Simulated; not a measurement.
# The band structure of Zn₂In₂S₅

A slab with the composition Zn₂In₂S₅, 27.3 Å thick, with a = 3.850 Å in the plane. These bands were computed with PBEsol and spin–orbit coupling (a plane-wave cutoff of 420 eV and 12 × 12 × 1 k-points). Zero is the Fermi level.

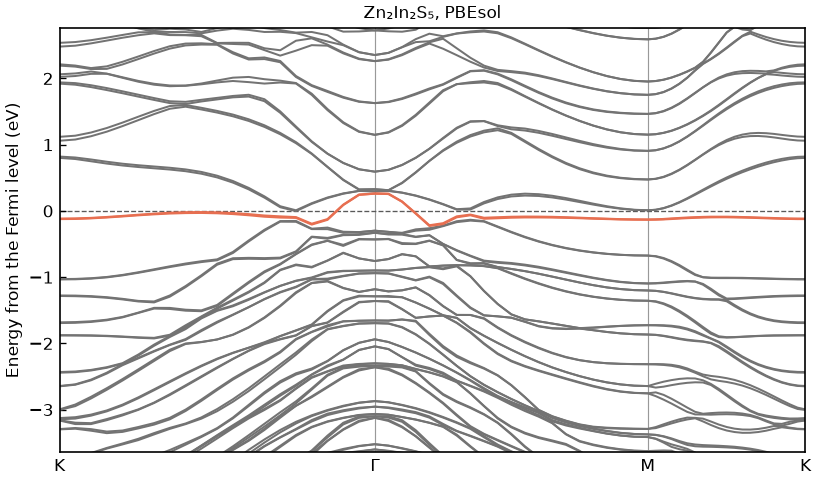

Two bands cross the Fermi level on these lines, so there is no gap. The lowest of them runs from −0.23 eV between Γ and M (about 20 % of the way from Γ) to 0.26 eV at Γ. Another, higher up, runs from −0.22 eV between Γ and M (about 20 % of the way from Γ) to 0.26 eV at Γ.

The run (SCF and bands, PBEsol, spin-orbit, Zn2In2S5, 18 atoms, k-mesh 12×12×1, cutoff 420 eV) took 25 min on 8 threads of Arm Neoverse V1, shared host.
